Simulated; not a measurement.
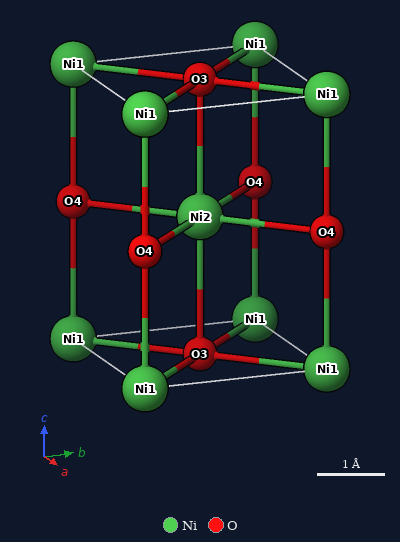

*The starting structure (ball-and-stick view of the cell of the calculation, seen slightly off an axis; atoms are numbered from 1 in the order of the input).*

# NiO: geometry relaxation (part 1 of 3)

NiO (I4/mmm, 4 atoms in the cell), computed with DFT PBE, scalar-relativistic, plane waves, PAW, spin-polarised.

The structure derives from a Materials Project entry. It belongs to a series of runs on one base structure; here: biaxial strain in the a-b plane, c and atoms relaxed: -2.0 %. Figures and captions count atoms from 1; the log counts them from 0 in places.

Input file
```yaml
crystal:
  lattice:
    - [2.0660003492, 2.0660003492, 0.0]
    - [-2.0660003492, 2.0660003492, 0.0]
    - [0.0, 0.0, 4.2669231702]
  atoms:
    - { symbol: Ni, position: [0.0, 0.0, 0.0], spin: 1.6 }
    - { symbol: Ni, position: [0.5, 0.5, 0.5], spin: 1.6 }
    - { symbol: O, position: [0.5, 0.5, 0.0], spin: 0.32 }
    - { symbol: O, position: [0.0, 0.0, 0.5], spin: 0.32 }
basis:
  ecutwfc: 420
kpoints:
  mp_grid: { grid: [18, 18, 12] }
hamiltonian:
  xc: pbe
scf:
  occupations: { method: gaussian, width: 0.1 }
output:
  forces: true
  stress: true
  eigenvalues: true
  populations: true
magnetization:
  spin_polarized: true
relax:
  adjacent_minimum: "off"
  f_tol: 0.008
  max_steps: 40
  cell: { stress_tol: 0.015, fix: [a, b, gamma] }
```

Machine: 1 thread of Intel Xeon @ 2.70GHz, 189 GiB of memory available, shared host.

Run as:
```bash
dft run input.yaml --threads 1 --pin off --max-ram 2560MiB --backend cpu --events-out ev --progress --plain --runs-dir out
```

Log
```
Engine: dft, x86_64-unknown-linux-gnu
Pseudopotentials: kind: paw
Pseudopotential: Ni, paw, valence charge 18, recommended cutoff 420 eV (normal), Ni.paw
Pseudopotential: O, paw, valence charge 6, recommended cutoff 420 eV (normal), O.paw
Functional definition: PBE
  parameter kappa = 0.804
  parameter beta = 0.06672455060314922
  exchange = pbe_x(kappa = kappa, mu = beta*pi^2/3)
  correlation = pbe_c(beta = beta)
Crystal: 4 atoms, lattice volume = 36.426 Å³
Basis set: ecut = 420 eV, 683 PW (Γ), exchange–correlation on 40×40×60 points (8 copies of the dense FFT grid, shifted against one another)
Bands: 32, of which v1, the nominal top of the filled ones, is band 24 counted from 1 (23 counted from 0)
Symmetry: 32 space group operations
Space group: I4/mmm (ITA 139), of the structure as read, at distance tolerance 3.3e-5 Å
Magnetic group: BNS 139.531 (UNI 1191), of the structure as read, at distance tolerance 3.3e-5 Å
k-points: 385 of 3888
Non-local potential: Ni, projectors of the file, l = 0: 3, l = 1: 2, l = 2: 3, l = 3: 1
Non-local potential: O, projectors of the file, l = 0: 2, l = 1: 2, l = 2: 1
PAW form: soft (Blöchl's): semilocal exchange-correlation on the pseudo side does not see the compensation charge
PAW one-centre angular grid: Ni, 590 points (default); XC on 64 Gauss nodes
PAW one-centre angular grid: O, 110 points (default); XC on 64 Gauss nodes
Initial density: superposition of atomic densities (chi_scale 0.1, normalization cell, long waves kept (reshape's long-wave potential 0.00 eV rms))
Starting moments: Σ|m| = 3.84 μB on 4 of 4 sites
Initial wavefunctions: pseudopotential atomic-orbital guess
Functional: x = pbe(κ = 0.804, μ = 0.2195149727645171), c = pbe(β = 0.06672455060314922)
SCF iter   1: F=—  HF=-12808.400162 eV  |F-HF|=—  |Δ(HF+E_count)|=         —  Δρ=1.76e-1 (↑9.30e-2 ↓1.76e-1)  dr2=1.79e1  dr2_m=8.82e-1  M=2.608 μB ∫|m|=2.609 μB  β_m=0.30  ethr=3.10e-3  ⟨swp⟩=5.2  Hψ=85426  notcnv=0  defer=55
Mixer restart at iter 1: flushing history
preconditioner: auto → Kerker (q_TF=auto, 2.857 Å⁻¹)  [metal: Δε(μ)=0.002 eV  Ē_g=12.689 eV  σ=0.100 eV  W_gap=0.01  n_scr=14 (ndim 8)  ℏωp=34.8 eV  f_vac=0.000  D(μ)=3.60/eV (n_scr^D=36)]
spin=Collinear: Kerker preconditioning applied to the charge; magnetization (m = ρ↑ − ρ↓) channel mixes plain (no charge-response kernel on spin).
SCF iter   2: F=—  HF=-12808.395345 eV  |F-HF|=—  |Δ(HF+E_count)|=   4.82e-3  Δρ=8.17e-2 (↑3.34e-2 ↓8.17e-2)  dr2=3.24e0  dr2_m=3.55e-1  M=2.697 μB ∫|m|=2.701 μB  β_m=0.39  ethr=3.10e-3  ⟨swp⟩=3.0  Hψ=54935  notcnv=0  defer=2130
SCF iter   3: F=—  HF=-12810.001254 eV  |F-HF|=—  |Δ(HF+E_count)|=    1.61e0  Δρ=3.75e-2 (↑1.53e-2 ↓3.75e-2)  dr2=5.20e-1  dr2_m=8.96e-2  M=2.692 μB ∫|m|=2.698 μB  β_m=0.54  ethr=3.10e-3  ⟨swp⟩=2.1  Hψ=35238  notcnv=0  defer=2097
SCF iter   4: F=—  HF=-12811.110128 eV  |F-HF|=—  |Δ(HF+E_count)|=    1.11e0  Δρ=1.79e-2 (↑1.22e-2 ↓1.79e-2)  dr2=1.72e-1  dr2_m=9.47e-3  M=2.768 μB ∫|m|=2.776 μB  β_m=0.76  ethr=1.08e-3  ⟨swp⟩=2.3  Hψ=40068  notcnv=0  defer=2000
SCF iter   5: F=—  HF=-12811.297604 eV  |F-HF|=—  |Δ(HF+E_count)|=         —  Δρ=2.52e-2 (↑1.61e-2 ↓2.52e-2)  dr2=7.36e-2  dr2_m=1.26e-1  M=3.149 μB ∫|m|=3.159 μB  β_m=0.76  ethr=3.58e-4  ⟨swp⟩=2.0  Hψ=40845  notcnv=0  defer=2000
Mixer restart at iter 5: flushing history
SCF iter   6: F=—  HF=-12811.340307 eV  |F-HF|=—  |Δ(HF+E_count)|=   4.27e-2  Δρ=1.49e-2 (↑1.49e-2 ↓1.26e-2)  dr2=1.34e-2  dr2_m=5.95e-2  M=3.304 μB ∫|m|=3.316 μB  β_m=0.88  ethr=1.53e-4  ⟨swp⟩=2.3  Hψ=46430  notcnv=0  defer=2106
SCF iter   7: F=—  HF=-12811.384338 eV  |F-HF|=—  |Δ(HF+E_count)|=   4.40e-2  Δρ=1.76e-2 (↑6.66e-3 ↓1.76e-2)  dr2=1.12e-1  dr2_m=1.27e-2  M=3.471 μB ∫|m|=3.486 μB  β_m=0.73  ethr=2.78e-5  ⟨swp⟩=2.4  Hψ=48247  notcnv=0  defer=2106
SCF iter   8: F=—  HF=-12811.333608 eV  |F-HF|=—  |Δ(HF+E_count)|=   5.07e-2  Δρ=4.83e-3 (↑2.68e-3 ↓4.83e-3)  dr2=1.97e-3  dr2_m=4.10e-3  M=3.516 μB ∫|m|=3.532 μB  β_m=0.74  ethr=2.78e-5  ⟨swp⟩=2.1  Hψ=48573  notcnv=0  defer=2144
SCF iter   9: F=—  HF=-12811.336531 eV  |F-HF|=—  |Δ(HF+E_count)|=   2.92e-3  Δρ=1.11e-3 (↑3.80e-4 ↓1.11e-3)  dr2=3.10e-4  dr2_m=7.10e-5  M=3.468 μB ∫|m|=3.484 μB  β_m=0.87  ethr=4.11e-6  ⟨swp⟩=2.0  Hψ=41278  notcnv=0  defer=2143
SCF iter  10: F=—  HF=-12811.336780 eV  |F-HF|=—  |Δ(HF+E_count)|=   2.49e-4  Δρ=3.77e-4 (↑9.55e-5 ↓3.77e-4)  dr2=5.05e-5  dr2_m=8.47e-6  M=3.456 μB ∫|m|=3.472 μB  β_m=0.87  ethr=6.46e-7  ⟨swp⟩=2.0  Hψ=36660  notcnv=0  defer=2143
SCF iter  11: F=—  HF=-12811.336391 eV  |F-HF|=—  |Δ(HF+E_count)|=   3.89e-4  Δρ=6.47e-5 (↑6.26e-5 ↓6.47e-5)  dr2=5.06e-7  dr2_m=1.11e-6  M=3.457 μB ∫|m|=3.473 μB  β_m=0.94  ethr=1.05e-7  ⟨swp⟩=2.1  Hψ=34744  notcnv=0  defer=2143
SCF iter  12: F=—  HF=-12811.336391 eV  |F-HF|=—  |Δ(HF+E_count)|=   6.60e-7  Δρ=2.95e-5 (↑2.95e-5 ↓2.42e-5)  dr2=1.71e-7  dr2_m=1.97e-7  M=3.457 μB ∫|m|=3.472 μB  β_m=0.93  ethr=1.05e-9  ⟨swp⟩=2.0  Hψ=38808  notcnv=0  defer=2143
SCF iter  13: F=—  HF=-12811.336391 eV  |F-HF|=—  |Δ(HF+E_count)|=   6.03e-8  Δρ=7.48e-6 (↑2.51e-6 ↓7.48e-6)  dr2=1.82e-8  dr2_m=4.73e-9  M=3.457 μB ∫|m|=3.473 μB  β_m=0.96  ethr=3.56e-10  ⟨swp⟩=2.0  Hψ=35963  notcnv=0  defer=2143
SCF iter  14: F=-12811.336391 eV  HF=-12811.336391 eV  |F-HF|=1.44e-9  |Δ(HF+E_count)|=   3.13e-9  Δρ=2.57e-6 (↑2.30e-6 ↓2.57e-6)  dr2=4.06e-9  dr2_m=8.50e-10  M=3.457 μB ∫|m|=3.473 μB  ethr=3.79e-11  ⟨swp⟩=7.3  Hψ=100676  notcnv=0
SCF 1 converged in 14 iterations: F = -12811.336391 eV  dr2 = 4.06e-9
  greatest PAW one-centre occupation: 1.002 electrons in one spin orbital (limit 2), on the Ni atom at site 1 (counted from 0), in its partial waves of l = 1
relax step   1: F+E_penalty+E_count = -12811.33639146 eV  Δ(F+E_penalty+E_count) = +0.000e0 eV  max|allowed force component| = 1.499e-29 eV/Å  Δτ_max = 0.0000 Å  P = +5.282 GPa  Ω = 36.426 Å³  fix = [a, b, gamma]  reactions: a +6.271, b +6.271 GPa  (14 SCF iters, dr2 threshold 1.00e-7 eV, accepted)
Crystal: 4 atoms, lattice volume = 36.542 Å³
Basis set: ecut = 420 eV, 691 PW (Γ), exchange–correlation on 40×40×60 points (8 copies of the dense FFT grid, shifted against one another)
Initial density: handed on by an earlier stage of this run
Starting moments: Σ|m| = 3.84 μB on 4 of 4 sites; this step starts from the density that it was given
Initial wavefunctions: those handed on with the density
iter 1 solved again at ethr=3.26e-8 eV; its pass at ethr=3.10e-3 eV (dr2=1.57e-5 eV) is discarded
SCF iter   1: F=—  HF=-12811.337831 eV  |F-HF|=—  |Δ(HF+E_count)|=         —  Δρ=4.84e-4 (↑3.85e-4 ↓4.84e-4)  dr2=1.62e-5  dr2_m=4.49e-5  M=3.464 μB ∫|m|=3.480 μB  β_m=0.65  ethr=3.26e-8  ⟨swp⟩=3.0  Hψ=122890  notcnv=0
preconditioner: auto → none  [metal: Δε(μ)=0.003 eV  Ē_g=12.954 eV  σ=0.100 eV  W_gap=0.02  n_scr=2 (ndim 8)  ℏωp=34.7 eV  f_vac=0.000  D(μ)=2.31/eV (n_scr^D=28)]
SCF iter   2: F=—  HF=-12811.337949 eV  |F-HF|=—  |Δ(HF+E_count)|=   1.18e-4  Δρ=2.18e-4 (↑2.18e-4 ↓1.89e-4)  dr2=2.59e-6  dr2_m=1.03e-5  M=3.465 μB ∫|m|=3.481 μB  β_m=0.65  ethr=3.26e-8  ⟨swp⟩=2.0  Hψ=42357  notcnv=0
SCF iter   3: F=—  HF=-12811.337995 eV  |F-HF|=—  |Δ(HF+E_count)|=   4.56e-5  Δρ=2.58e-4 (↑5.03e-5 ↓2.58e-4)  dr2=1.53e-5  dr2_m=6.03e-6  M=3.467 μB ∫|m|=3.483 μB  β_m=0.65  ethr=5.39e-9  ⟨swp⟩=2.0  Hψ=43353  notcnv=0
SCF iter   4: F=—  HF=-12811.337999 eV  |F-HF|=—  |Δ(HF+E_count)|=   3.81e-6  Δρ=1.11e-4 (↑1.11e-4 ↓9.59e-5)  dr2=2.13e-7  dr2_m=3.38e-6  M=3.467 μB ∫|m|=3.483 μB  β_m=0.82  ethr=5.39e-9  ⟨swp⟩=2.0  Hψ=43398  notcnv=0
SCF iter   5: F=—  HF=-12811.338002 eV  |F-HF|=—  |Δ(HF+E_count)|=   3.77e-6  Δρ=4.10e-5 (↑1.55e-5 ↓4.10e-5)  dr2=1.85e-7  dr2_m=2.20e-7  M=3.470 μB ∫|m|=3.486 μB  β_m=0.91  ethr=4.43e-10  ⟨swp⟩=2.5  Hψ=45156  notcnv=0
SCF iter   6: F=-12811.338003 eV  HF=-12811.338003 eV  |F-HF|=2.93e-7  |Δ(HF+E_count)|=   3.17e-7  Δρ=3.39e-5 (↑1.04e-5 ↓3.39e-5)  dr2=3.48e-7  dr2_m=7.72e-8  M=3.471 μB ∫|m|=3.487 μB  ethr=3.86e-10  ⟨swp⟩=2.6  Hψ=90286  notcnv=0
SCF 2 converged in 6 iterations: F = -12811.338003 eV  dr2 = 3.48e-7
relax step   2: F+E_penalty+E_count = -12811.33800251 eV  Δ(F+E_penalty+E_count) = -1.611e-3 eV  max|allowed force component| = 1.245e-29 eV/Å  Δτ_max = 0.0000 Å  P = +4.723 GPa  Ω = 36.542 Å³  energy of the carried Pulay correction = -5.303e-4 eV  fix = [a, b, gamma]  reactions: a +5.779, b +5.779 GPa  (6 SCF iters, dr2 threshold 4.00e-7 eV, accepted)
Crystal: 4 atoms, lattice volume = 36.980 Å³
iter 1 solved again at ethr=4.54e-7 eV; its pass at ethr=3.10e-3 eV (dr2=2.18e-4 eV) is discarded
SCF iter   1: F=—  HF=-12811.337487 eV  |F-HF|=—  |Δ(HF+E_count)|=         —  Δρ=1.75e-3 (↑1.30e-3 ↓1.75e-3)  dr2=2.57e-4  dr2_m=5.34e-4  M=3.492 μB ∫|m|=3.510 μB  β_m=0.65  ethr=4.54e-7  ⟨swp⟩=2.6  Hψ=126153  notcnv=0
preconditioner: auto → none  [metal: Δε(μ)=0.002 eV  Ē_g=12.874 eV  σ=0.100 eV  W_gap=0.01  n_scr=2 (ndim 8)  ℏωp=34.5 eV  f_vac=0.000  D(μ)=2.23/eV (n_scr^D=20)]
SCF iter   2: F=—  HF=-12811.339073 eV  |F-HF|=—  |Δ(HF+E_count)|=   1.59e-3  Δρ=7.31e-4 (↑7.31e-4 ↓6.20e-4)  dr2=6.69e-5  dr2_m=8.94e-5  M=3.494 μB ∫|m|=3.511 μB  β_m=0.62  ethr=4.54e-7  ⟨swp⟩=2.0  Hψ=42472  notcnv=0
SCF iter   3: F=—  HF=-12811.339559 eV  |F-HF|=—  |Δ(HF+E_count)|=   4.86e-4  Δρ=8.99e-4 (↑2.60e-4 ↓8.99e-4)  dr2=2.59e-4  dr2_m=5.66e-5  M=3.499 μB ∫|m|=3.516 μB  β_m=0.62  ethr=1.39e-7  ⟨swp⟩=2.0  Hψ=43386  notcnv=0
SCF iter   4: F=—  HF=-12811.339633 eV  |F-HF|=—  |Δ(HF+E_count)|=   7.39e-5  Δρ=4.10e-4 (↑2.55e-4 ↓4.10e-4)  dr2=9.61e-6  dr2_m=3.58e-5  M=3.501 μB ∫|m|=3.518 μB  β_m=0.81  ethr=1.39e-7  ⟨swp⟩=2.0  Hψ=43199  notcnv=0
SCF iter   5: F=—  HF=-12811.339702 eV  |F-HF|=—  |Δ(HF+E_count)|=   6.94e-5  Δρ=3.41e-4 (↑8.10e-5 ↓3.41e-4)  dr2=1.79e-5  dr2_m=1.30e-5  M=3.507 μB ∫|m|=3.524 μB  β_m=0.91  ethr=2.00e-8  ⟨swp⟩=2.2  Hψ=39589  notcnv=0
SCF iter   6: F=—  HF=-12811.339702 eV  |F-HF|=—  |Δ(HF+E_count)|=   2.61e-7  Δρ=1.61e-4 (↑1.61e-4 ↓1.52e-4)  dr2=1.83e-5  dr2_m=7.33e-7  M=3.512 μB ∫|m|=3.529 μB  β_m=0.77  ethr=2.00e-8  ⟨swp⟩=2.0  Hψ=43384  notcnv=0
SCF iter   7: F=—  HF=-12811.339701 eV  |F-HF|=—  |Δ(HF+E_count)|=   1.09e-6  Δρ=3.96e-5 (↑2.81e-5 ↓3.96e-5)  dr2=7.27e-7  dr2_m=9.25e-8  M=3.511 μB ∫|m|=3.528 μB  β_m=0.89  ethr=2.00e-8  ⟨swp⟩=2.0  Hψ=37954  notcnv=0
SCF iter   8: F=—  HF=-12811.339701 eV  |F-HF|=—  |Δ(HF+E_count)|=   2.72e-7  Δρ=4.21e-6 (↑4.21e-6 ↓3.27e-6)  dr2=5.44e-9  dr2_m=2.80e-9  M=3.510 μB ∫|m|=3.527 μB  β_m=0.94  ethr=1.52e-9  ⟨swp⟩=2.0  Hψ=41193  notcnv=0
SCF iter   9: F=-12811.339701 eV  HF=-12811.339701 eV  |F-HF|=4.60e-10  |Δ(HF+E_count)|=   1.04e-9  Δρ=1.38e-6 (↑5.25e-7 ↓1.38e-6)  dr2=5.54e-10  dr2_m=2.03e-10  M=3.510 μB ∫|m|=3.527 μB  ethr=1.13e-11  ⟨swp⟩=1.8  Hψ=71255  notcnv=0
SCF 3 converged in 9 iterations: F = -12811.339701 eV  dr2 = 5.54e-10
relax step   3: F+E_penalty+E_count = -12811.33970089 eV  Δ(F+E_penalty+E_count) = -1.698e-3 eV  max|allowed force component| = 1.376e-29 eV/Å  Δτ_max = 0.0000 Å  P = +2.661 GPa  Ω = 36.980 Å³  energy of the carried Pulay correction = -2.518e-3 eV  fix = [a, b, gamma]  reactions: a +3.934, b +3.934 GPa  (9 SCF iters, dr2 threshold 4.00e-7 eV, accepted)
Crystal: 4 atoms, lattice volume = 37.001 Å³
iter 1 solved again at ethr=9.35e-10 eV; its pass at ethr=3.10e-3 eV (dr2=4.49e-7 eV) is discarded
```

Run time: the PBE cell relaxation behind this (4 atoms in its input) needed 7.3 min (wall time) on one thread of Intel Xeon at 2.7 GHz. The machine was shared, so the time is rough. The program was a development build.
